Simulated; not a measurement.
# Geometry relaxation of Pb$_{6}$H$_{2}$O (part 1 of 3)

Pb$_{6}$H$_{2}$O (slab, 18 atoms in the cell), computed with DFT PBE+D3(BJ), scalar-relativistic, plane waves, PAW, no spin polarisation.

The structure derives from an entry of the Crystallography Open Database. The input holds or restrains some coordinates. Forces given for the steps count only the free coordinates. It belongs to a series of runs on one base structure; here: 2 H2O a cell, donor, over a top Pb site.

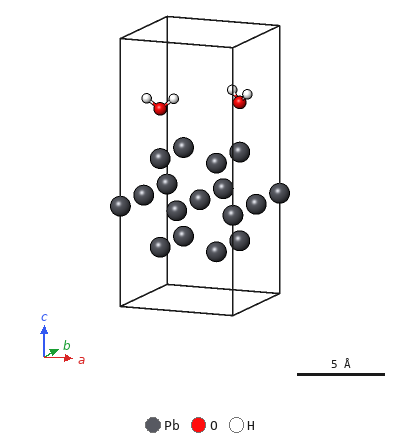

Figure 1. The input geometry (ball-and-stick view of the cell of the calculation, with the vacuum cut short, seen slightly off an axis). An atom can appear more than once, as a periodic image.

### Input file
```yaml
crystal:
  lattice:
    - [7.0141808633, 0.0, 0.0]
    - [0.0, 7.0141808633, 0.0]
    - [0.0, 0.0, 23.5659748529]
  atoms:
    - { symbol: Pb, position: [0.25, 0.25, 0.3394724831] }
    - { symbol: Pb, position: [0.25, 0.75, 0.3394724831] }
    - { symbol: Pb, position: [0.75, 0.25, 0.3394724831] }
    - { symbol: Pb, position: [0.75, 0.75, 0.3394724831] }
    - { symbol: Pb, position: [0.5, 0.5, 0.449861211] }
    - { symbol: Pb, position: [0.5, 0.0, 0.449861211] }
    - { symbol: Pb, position: [0.0, 0.5, 0.449861211] }
    - { symbol: Pb, position: [0.0, 0.0, 0.449861211] }
    - { symbol: Pb, position: [0.75, 0.75, 0.5603777053] }
    - { symbol: Pb, position: [0.75, 0.25, 0.5603777053] }
    - { symbol: Pb, position: [0.25, 0.75, 0.5603777053] }
    - { symbol: Pb, position: [0.25, 0.25, 0.5603777053] }
    - { symbol: O, position: [0.75, 0.75, 0.6842851616] }
    - { symbol: H, position: [0.6569651274, 0.8117077911, 0.710008689] }
    - { symbol: H, position: [0.8430348726, 0.6882922089, 0.710008689] }
    - { symbol: O, position: [1.25, 1.25, 0.6842851616] }
    - { symbol: H, position: [1.3565617961, 1.2832854715, 0.710008689] }
    - { symbol: H, position: [1.1434382039, 1.2167145285, 0.710008689] }
basis:
  ecutwfc: 420
kpoints:
  mp_grid: { grid: [3, 3, 1] }
hamiltonian:
  xc: pbe
  dispersion: d3bj
scf:
  occupations: { method: gaussian, width: 0.1 }
output:
  forces: true
  eigenvalues: true
  write_density: true
  write_potential: true
  elf: true
  volumetric_format: npy
relax:
  adjacent_minimum: "off"
  f_tol: 0.04
  max_steps: 100
  constraints: [{ sites: [0, 1, 2, 3] }]
efield:
  axis: 3
  dipole_correction: true
  ramp_width: 0.04
```

Machine: 4 threads of Arm Neoverse V2, 24 GiB of memory available, shared host.

Launched with:
```bash
dft run input.yaml --threads 4 --pin off --max-ram 10240MiB --backend cpu --events-out ev --progress --plain --runs-dir out
```

### Log
```
Engine: dft, aarch64-unknown-linux-gnu
Pseudopotentials: kind: paw
Pseudopotential: Pb, paw, valence charge 14, recommended cutoff 420 eV (normal), Pb.paw
Pseudopotential: O, paw, valence charge 6, recommended cutoff 420 eV (normal), O.paw
Pseudopotential: H, paw, valence charge 1, recommended cutoff 420 eV (normal), H.paw
Functional definition: PBE
  parameter kappa = 0.804
  parameter beta = 0.06672455060314922
  exchange = pbe_x(kappa = kappa, mu = beta*pi^2/3)
  correlation = pbe_c(beta = beta)
Crystal: 18 atoms, lattice volume = 1159.416 Å³
Basis set: ecut = 420 eV, 22699 PW (Γ), exchange–correlation on 96×96×320 points (8 copies of the dense FFT grid, shifted against one another)
Bands: 111, of which v1, the nominal top of the filled ones, is band 92 counted from 1 (91 counted from 0)
Symmetry: 2 space group operations
Space group: P2 (ITA 3), of the structure as read, at distance tolerance 1.1e-4 Å
k-points: 5 of 9
Non-local potential: Pb, projectors of the file, l = 0: 2, l = 1: 2, l = 2: 2, l = 3: 2
Non-local potential: O, projectors of the file, l = 0: 2, l = 1: 2, l = 2: 1
Non-local potential: H, projectors of the file, l = 0: 2, l = 1: 1
PAW form: soft (Blöchl's): semilocal exchange-correlation on the pseudo side does not see the compensation charge
PAW one-centre angular grid: Pb, 590 points (default); XC on 64 Gauss nodes
PAW one-centre angular grid: O, 110 points (default); XC on 64 Gauss nodes
PAW one-centre angular grid: H, 110 points (default); XC on 64 Gauss nodes
Initial density: superposition of atomic densities (neutral atoms: chi_scale 0, normalization atom), corrected by the library's trained network
Initial wavefunctions: pseudopotential atomic-orbital guess
Functional: x = pbe(κ = 0.804, μ = 0.2195149727645171), c = pbe(β = 0.06672455060314922)
SCF iter   1: F=—  HF=-144076.109627 eV  |F-HF|=—  |Δ(HF+E_count)|=         —  Δρ=2.30e-3  dr2=2.48e-1  ethr=1.77e-3  p=0.201 e·Å  D=3.13e-2 V/Å  ΔV_dip=-0.74 eV  dr2_dipole=3.99e-2  V_vac-E_F(+/−)=2.98/3.72 eV  ⟨swp⟩=6.2  Hψ=2448  notcnv=0
efield: sawtooth ramp at fractional position 0.0047 (placed from the atoms, in the widest stretch of the axis that holds none; the zero of the levels goes with the place), width 0.0400; the density the first Hamiltonian is built on has a dipole p = 0.201 e·Å; the dipole correction subtracts the counter field D = 3.13e-2 V/Å, which shifts the + side's vacuum level by -0.74 eV against the − side's; the planar-averaged density in the ramp window peaks in size at 9.1e-6 e/Å³
preconditioner: auto → LDOS  [metal: Δε(μ)=0.097 eV  Ē_g=15.154 eV  σ=0.100 eV  W_gap=0.42  n_scr=146 (ndim 8)  ℏωp=14.8 eV  f_vac=0.558  D(μ)=15.69/eV (n_scr^D=74)  β→1.0]
SCF iter   2: F=—  HF=-144076.038714 eV  |F-HF|=—  |Δ(HF+E_count)|=   7.09e-2  Δρ=9.89e-4  dr2=7.15e-2  ethr=1.35e-4  p=0.531 e·Å  D=8.29e-2 V/Å  ΔV_dip=-1.95 eV  dr2_dipole=1.49e-2  V_vac-E_F(+/−)=1.93/3.89 eV  ⟨swp⟩=2.0  Hψ=816  notcnv=0  defer=39
SCF iter   3: F=—  HF=-144076.036696 eV  |F-HF|=—  |Δ(HF+E_count)|=   2.02e-3  Δρ=4.85e-4  dr2=2.29e-2  ethr=3.88e-5  p=0.522 e·Å  D=8.15e-2 V/Å  ΔV_dip=-1.92 eV  dr2_dipole=3.34e-3  V_vac-E_F(+/−)=2.01/3.93 eV  ⟨swp⟩=2.0  Hψ=986  notcnv=0  defer=39
SCF iter   4: F=—  HF=-144076.036268 eV  |F-HF|=—  |Δ(HF+E_count)|=   4.28e-4  Δρ=3.97e-4  dr2=5.14e-3  ethr=1.25e-5  p=0.548 e·Å  D=8.56e-2 V/Å  ΔV_dip=-2.02 eV  dr2_dipole=1.73e-3  V_vac-E_F(+/−)=1.95/3.97 eV  ⟨swp⟩=2.0  Hψ=1017  notcnv=0  defer=39
SCF iter   5: F=—  HF=-144076.035635 eV  |F-HF|=—  |Δ(HF+E_count)|=   6.32e-4  Δρ=1.24e-4  dr2=1.25e-3  ethr=2.79e-6  p=0.547 e·Å  D=8.53e-2 V/Å  ΔV_dip=-2.01 eV  dr2_dipole=2.65e-4  V_vac-E_F(+/−)=1.97/3.98 eV  ⟨swp⟩=2.0  Hψ=959  notcnv=0  defer=39
SCF iter   6: F=—  HF=-144076.035564 eV  |F-HF|=—  |Δ(HF+E_count)|=   7.09e-5  Δρ=5.02e-5  dr2=2.50e-4  ethr=6.78e-7  p=0.547 e·Å  D=8.54e-2 V/Å  ΔV_dip=-2.01 eV  dr2_dipole=2.22e-5  V_vac-E_F(+/−)=1.97/3.98 eV  ⟨swp⟩=2.0  Hψ=880  notcnv=0  defer=39
SCF iter   7: F=-144076.035536 eV  HF=-144076.035548 eV  |F-HF|=1.18e-5  |Δ(HF+E_count)|=   1.70e-5  Δρ=1.81e-5  dr2=1.47e-5  ethr=2.17e-8  p=0.549 e·Å  D=8.56e-2 V/Å  ΔV_dip=-2.02 eV  dr2_dipole=3.27e-6  V_vac-E_F(+/−)=1.96/3.98 eV  ⟨swp⟩=22.6  Hψ=6439  notcnv=0
WARN: dispersion: an atom stands within reach of a switch of its C6 between two reference coordination numbers of its element: through that C6 alone, e_disp changes by 0.025 eV or more while the distances to its neighbours run over a stretch of 0.05 Å that contains this geometry (sites counted from 0 in the run's list of atoms or, in a supercell that it derives, in that cell's: here a list of 18) — site 8 (Pb): coordination number 3.444 (about 2.99 to 3.90 with every neighbour 0.05 Å farther or nearer), switch near 3.409 between the references 3.910 (weight 0.57) and 2.908 (weight 0.43), e_disp changing by some 0.03 eV; site 11 (Pb): coordination number 3.444 (about 2.99 to 3.90 with every neighbour 0.05 Å farther or nearer), switch near 3.409 between the references 3.910 (weight 0.57) and 2.908 (weight 0.43), e_disp changing by some 0.03 eV; some 0.05 eV in sum. This is how the published method behaves, and the energy and the forces stay consistent. Where you compare this geometry's total energy with another's, compare their components.e_disp too, and, where the geometries are yours to choose, keep both on one side of the switch, which a site's coordination number tells: a relaxation that ends in reach of it can search the other side under relax.adjacent_minimum: search, except where no move that the cell, the constraints and the symmetry allow carries the atom there
SCF 1 converged in 7 iterations: F = -144076.035536 eV  dr2 = 1.47e-5
  greatest PAW one-centre occupation: 0.979 electrons in one spin orbital (limit 2), on the Pb atom at site 8 (counted from 0), in its partial waves of l = 2
relax step   1: F+E_penalty+E_count = -144076.03553576 eV  Δ(F+E_penalty+E_count) = +0.000e0 eV  max|allowed force component| = 1.182e0 eV/Å  Δτ_max = 0.0000 Å  (7 SCF iters, dr2 threshold 4.00e-5 eV, accepted)
Initial density: handed on by an earlier stage of this run
Initial wavefunctions: those handed on with the density
iter 1 solved again at ethr=7.71e-5 eV; its pass at ethr=3.10e-3 eV (dr2=1.42e-1 eV) is discarded
SCF iter   1: F=—  HF=-144076.070165 eV  |F-HF|=—  |Δ(HF+E_count)|=         —  Δρ=6.11e-3  dr2=1.42e-1  ethr=7.71e-5  p=0.549 e·Å  D=8.56e-2 V/Å  ΔV_dip=-2.02 eV  dr2_dipole=5.37e-3  V_vac-E_F(+/−)=1.97/3.99 eV  ⟨swp⟩=1.6  Hψ=2124  notcnv=0  defer=32
efield: sawtooth ramp at fractional position 0.0047 (handed on by an earlier solve), width 0.0400; the density the first Hamiltonian is built on has a dipole p = 0.549 e·Å; the dipole correction subtracts the counter field D = 8.56e-2 V/Å, which shifts the + side's vacuum level by -2.02 eV against the − side's; the planar-averaged density in the ramp window peaks in size at 1.4e-6 e/Å³
preconditioner: auto → LDOS  [metal: Δε(μ)=0.008 eV  Ē_g=14.902 eV  σ=0.100 eV  W_gap=0.04  n_scr=146 (ndim 8)  ℏωp=14.6 eV  f_vac=0.554  D(μ)=19.02/eV (n_scr^D=92)  β→1.0]
SCF iter   2: F=—  HF=-144076.072529 eV  |F-HF|=—  |Δ(HF+E_count)|=   2.36e-3  Δρ=1.01e-3  dr2=9.71e-3  ethr=7.71e-5  p=0.545 e·Å  D=8.51e-2 V/Å  ΔV_dip=-2.01 eV  dr2_dipole=3.95e-7  V_vac-E_F(+/−)=1.99/3.99 eV  ⟨swp⟩=3.0  Hψ=991  notcnv=0  defer=32
SCF iter   3: F=—  HF=-144076.070333 eV  |F-HF|=—  |Δ(HF+E_count)|=   2.20e-3  Δρ=3.90e-4  dr2=1.40e-3  ethr=5.28e-6  p=0.553 e·Å  D=8.63e-2 V/Å  ΔV_dip=-2.03 eV  dr2_dipole=4.17e-6  V_vac-E_F(+/−)=1.96/3.99 eV  ⟨swp⟩=3.0  Hψ=1180  notcnv=0  defer=39
SCF iter   4: F=—  HF=-144076.070088 eV  |F-HF|=—  |Δ(HF+E_count)|=   2.44e-4  Δρ=1.14e-4  dr2=1.68e-4  ethr=7.59e-7  p=0.556 e·Å  D=8.68e-2 V/Å  ΔV_dip=-2.05 eV  dr2_dipole=1.66e-7  V_vac-E_F(+/−)=1.95/3.99 eV  ⟨swp⟩=3.0  Hψ=1013  notcnv=0  defer=39
SCF iter   5: F=-144076.070066 eV  HF=-144076.070083 eV  |F-HF|=1.74e-5  |Δ(HF+E_count)|=   4.94e-6  Δρ=3.76e-5  dr2=3.63e-5  ethr=4.75e-8  p=0.558 e·Å  D=8.71e-2 V/Å  ΔV_dip=-2.05 eV  dr2_dipole=3.13e-8  V_vac-E_F(+/−)=1.94/3.99 eV  ⟨swp⟩=19.6  Hψ=5956  notcnv=0
WARN: dispersion: an atom stands within reach of a switch of its C6 between two reference coordination numbers of its element: through that C6 alone, e_disp changes by 0.025 eV or more while the distances to its neighbours run over a stretch of 0.05 Å that contains this geometry (sites counted from 0 in the run's list of atoms or, in a supercell that it derives, in that cell's: here a list of 18) — site 8 (Pb): coordination number 3.334 (about 2.89 to 3.77 with every neighbour 0.05 Å farther or nearer), switch near 3.409 between the references 2.908 (weight 0.65) and 3.910 (weight 0.35), e_disp changing by some 0.03 eV; site 9 (Pb): coordination number 3.204 (about 2.79 to 3.62 with every neighbour 0.05 Å farther or nearer), switch near 3.409 between the references 2.908 (weight 0.84) and 3.910 (weight 0.16), e_disp changing by some 0.03 eV; site 10 (Pb): coordination number 3.227 (about 2.81 to 3.65 with every neighbour 0.05 Å farther or nearer), switch near 3.409 between the references 2.908 (weight 0.81) and 3.910 (weight 0.19), e_disp changing by some 0.03 eV; site 11 (Pb): coordination number 3.337 (about 2.90 to 3.78 with every neighbour 0.05 Å farther or nearer), switch near 3.409 between the references 2.908 (weight 0.64) and 3.910 (weight 0.36), e_disp changing by some 0.03 eV; some 0.10 eV in sum. This is how the published method behaves, and the energy and the forces stay consistent. Where you compare this geometry's total energy with another's, compare their components.e_disp too, and, where the geometries are yours to choose, keep both on one side of the switch, which a site's coordination number tells: a relaxation that ends in reach of it can search the other side under relax.adjacent_minimum: search, except where no move that the cell, the constraints and the symmetry allow carries the atom there
SCF 2 converged in 5 iterations: F = -144076.070066 eV  dr2 = 3.63e-5
  greatest PAW one-centre occupation: 0.979 electrons in one spin orbital (limit 2), on the Pb atom at site 11 (counted from 0), in its partial waves of l = 2
relax step   2: F+E_penalty+E_count = -144076.07006603 eV  Δ(F+E_penalty+E_count) = -3.453e-2 eV  max|allowed force component| = 9.254e-1 eV/Å  Δτ_max = 0.1654 Å  (5 SCF iters, dr2 threshold 8.74e-5 eV, accepted)
[... from here on the SCF iterations and repeated set-up lines of each step are left out, up to the last step ...]
SCF 3 converged in 4 iterations: F = -144076.082813 eV  dr2 = 3.39e-5
relax step   3: F+E_penalty+E_count = -144076.08281263 eV  Δ(F+E_penalty+E_count) = -1.275e-2 eV  max|allowed force component| = 7.212e-1 eV/Å  Δτ_max = 0.0876 Å  (4 SCF iters, dr2 threshold 5.35e-5 eV, accepted)
SCF 4 converged in 5 iterations: F = -144076.096294 eV  dr2 = 7.50e-6
relax step   4: F+E_penalty+E_count = -144076.09629406 eV  Δ(F+E_penalty+E_count) = -1.348e-2 eV  max|allowed force component| = 2.528e-2 eV/Å  Δτ_max = 0.0590 Å  (5 SCF iters, dr2 threshold 1.00e-4 eV, accepted)
SCF 5 converged in 4 iterations: F = -144076.096298 eV  dr2 = 3.80e-8
relax step   5: F+E_penalty+E_count = -144076.09629796 eV  Δ(F+E_penalty+E_count) = -3.907e-6 eV  max|allowed force component| = 2.593e-2 eV/Å  Δτ_max = 0.0000 Å  (4 SCF iters, accepted)
SCF 6 converged in 8 iterations: F = -144076.096995 eV  dr2 = 2.85e-8
relax step   6: F+E_penalty+E_count = -144076.09699506 eV  Δ(F+E_penalty+E_count) = -6.971e-4 eV  max|allowed force component| = 5.250e-2 eV/Å  Δτ_max = 0.0520 Å  (8 SCF iters, accepted)
SCF 7 converged in 5 iterations: F = -144076.097373 eV  dr2 = 9.35e-7
relax step   7: F+E_penalty+E_count = -144076.09737334 eV  Δ(F+E_penalty+E_count) = -3.783e-4 eV  max|allowed force component| = 3.273e-2 eV/Å  Δτ_max = 0.0270 Å  (5 SCF iters, dr2 threshold 2.76e-6 eV, accepted)
SCF 8 converged in 3 iterations: F = -144076.097374 eV  dr2 = 1.86e-8
relax step   8: F+E_penalty+E_count = -144076.09737386 eV  Δ(F+E_penalty+E_count) = -5.204e-7 eV  max|allowed force component| = 3.393e-2 eV/Å  Δτ_max = 0.0000 Å  (3 SCF iters, accepted)
SCF 9 converged in 8 iterations: F = -144076.097622 eV  dr2 = 1.61e-8
relax step   9: F+E_penalty+E_count = -144076.09762205 eV  Δ(F+E_penalty+E_count) = -2.482e-4 eV  max|allowed force component| = 8.448e-2 eV/Å  Δτ_max = 0.0557 Å  (8 SCF iters, accepted)
SCF 10 converged in 4 iterations: F = -144076.097872 eV  dr2 = 5.29e-6
relax step  10: F+E_penalty+E_count = -144076.09787185 eV  Δ(F+E_penalty+E_count) = -2.498e-4 eV  max|allowed force component| = 4.367e-2 eV/Å  Δτ_max = 0.0160 Å  (4 SCF iters, dr2 threshold 7.14e-6 eV, accepted)
SCF iter   1: F=—  HF=-144076.097781 eV  |F-HF|=—  |Δ(HF+E_count)|=         —  Δρ=8.71e-4  dr2=2.84e-3  ethr=1.09e-5  p=0.575 e·Å  D=8.97e-2 V/Å  ΔV_dip=-2.11 eV  dr2_dipole=9.28e-5  V_vac-E_F(+/−)=1.87/3.99 eV  ⟨swp⟩=3.0  Hψ=1566  notcnv=0  defer=36
efield: sawtooth ramp at fractional position 0.0047 (handed on by an earlier solve), width 0.0400; the density the first Hamiltonian is built on has a dipole p = 0.575 e·Å; the dipole correction subtracts the counter field D = 8.97e-2 V/Å, which shifts the + side's vacuum level by -2.11 eV against the − side's; the planar-averaged density in the ramp window peaks in size at 1.5e-6 e/Å³
preconditioner: auto → LDOS  [metal: Δε(μ)=0.044 eV  Ē_g=14.916 eV  σ=0.100 eV  W_gap=0.24  n_scr=146 (ndim 8)  ℏωp=14.6 eV  f_vac=0.554  D(μ)=19.81/eV (n_scr^D=92)  β→1.0]
SCF iter   2: F=—  HF=-144076.098053 eV  |F-HF|=—  |Δ(HF+E_count)|=   2.72e-4  Δρ=1.92e-4  dr2=4.14e-4  ethr=1.54e-6  p=0.577 e·Å  D=9.00e-2 V/Å  ΔV_dip=-2.12 eV  dr2_dipole=4.46e-7  V_vac-E_F(+/−)=1.86/3.99 eV  ⟨swp⟩=3.0  Hψ=1165  notcnv=0  defer=36
SCF iter   3: F=—  HF=-144076.097937 eV  |F-HF|=—  |Δ(HF+E_count)|=   1.16e-4  Δρ=9.63e-5  dr2=8.43e-5  ethr=2.25e-7  p=0.575 e·Å  D=8.97e-2 V/Å  ΔV_dip=-2.11 eV  dr2_dipole=3.38e-6  V_vac-E_F(+/−)=1.87/3.99 eV  ⟨swp⟩=3.0  Hψ=1044  notcnv=0  defer=36
SCF iter   4: F=—  HF=-144076.097971 eV  |F-HF|=—  |Δ(HF+E_count)|=   3.42e-5  Δρ=1.75e-5  dr2=4.05e-6  ethr=4.58e-8  p=0.575 e·Å  D=8.97e-2 V/Å  ΔV_dip=-2.11 eV  dr2_dipole=3.68e-7  V_vac-E_F(+/−)=1.87/3.99 eV  ⟨swp⟩=3.0  Hψ=919  notcnv=0  defer=36
SCF iter   5: F=—  HF=-144076.097971 eV  |F-HF|=—  |Δ(HF+E_count)|=   3.63e-7  Δρ=3.38e-6  dr2=9.21e-7  ethr=2.20e-9  p=0.575 e·Å  D=8.97e-2 V/Å  ΔV_dip=-2.11 eV  dr2_dipole=1.65e-7  V_vac-E_F(+/−)=1.87/3.99 eV  ⟨swp⟩=2.6  Hψ=976  notcnv=0  defer=36
SCF iter   6: F=—  HF=-144076.097971 eV  |F-HF|=—  |Δ(HF+E_count)|=   1.24e-7  Δρ=1.61e-6  dr2=2.15e-7  ethr=5.00e-10  p=0.574 e·Å  D=8.96e-2 V/Å  ΔV_dip=-2.11 eV  dr2_dipole=6.24e-8  V_vac-E_F(+/−)=1.87/3.99 eV  ⟨swp⟩=2.0  Hψ=643  notcnv=0  defer=36
SCF iter   7: F=-144076.097971 eV  HF=-144076.097971 eV  |F-HF|=6.34e-8  |Δ(HF+E_count)|=   8.96e-9  Δρ=8.47e-7  dr2=4.64e-8  ethr=5.43e-11  p=0.574 e·Å  D=8.96e-2 V/Å  ΔV_dip=-2.11 eV  dr2_dipole=2.13e-8  V_vac-E_F(+/−)=1.87/3.99 eV  ⟨swp⟩=17.0  Hψ=4643  notcnv=0
WARN: dispersion: an atom stands within reach of a switch of its C6 between two reference coordination numbers of its element: through that C6 alone, e_disp changes by 0.025 eV or more while the distances to its neighbours run over a stretch of 0.05 Å that contains this geometry (sites counted from 0 in the run's list of atoms or, in a supercell that it derives, in that cell's: here a list of 18) — site 8 (Pb): coordination number 3.328 (about 2.89 to 3.76 with every neighbour 0.05 Å farther or nearer), switch near 3.409 between the references 2.908 (weight 0.66) and 3.910 (weight 0.34), e_disp changing by some 0.03 eV; site 11 (Pb): coordination number 3.328 (about 2.89 to 3.76 with every neighbour 0.05 Å farther or nearer), switch near 3.409 between the references 2.908 (weight 0.66) and 3.910 (weight 0.34), e_disp changing by some 0.03 eV; some 0.05 eV in sum. This is how the published method behaves, and the energy and the forces stay consistent. Where you compare this geometry's total energy with another's, compare their components.e_disp too, and, where the geometries are yours to choose, keep both on one side of the switch, which a site's coordination number tells: a relaxation that ends in reach of it can search the other side under relax.adjacent_minimum: search, except where no move that the cell, the constraints and the symmetry allow carries the atom there
SCF 11 converged in 7 iterations: F = -144076.097971 eV  dr2 = 4.64e-8
relax step  11: F+E_penalty+E_count = -144076.09797071 eV  Δ(F+E_penalty+E_count) = -9.886e-5 eV  max|allowed force component| = 5.350e-3 eV/Å  Δτ_max = 0.0241 Å  (7 SCF iters, accepted)
```

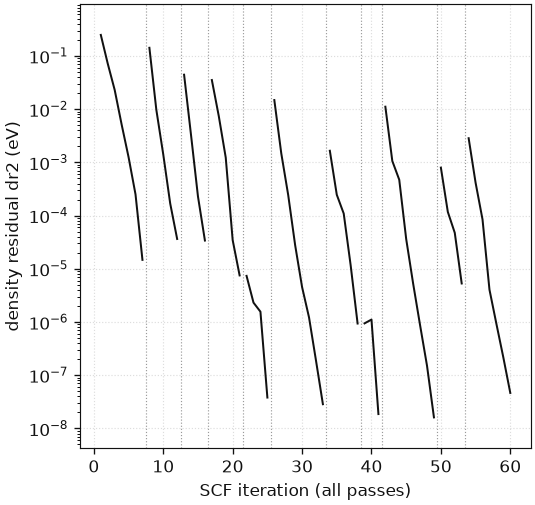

Figure 2. Convergence of the self-consistent field: density residual dr2 against the SCF iteration. The dotted lines part the SCF passes of the relaxation: geometry steps, rejected trials and re-solves on a re-selected basis. The 11 passes take 3 to 8 iterations each, 60 in all.

The PBE+D3(BJ) relaxation behind this (18 atoms in its input) needed 3.4 min on 4 threads of Arm Neoverse V2. The machine was shared, so the time is rough. The program was a development build.
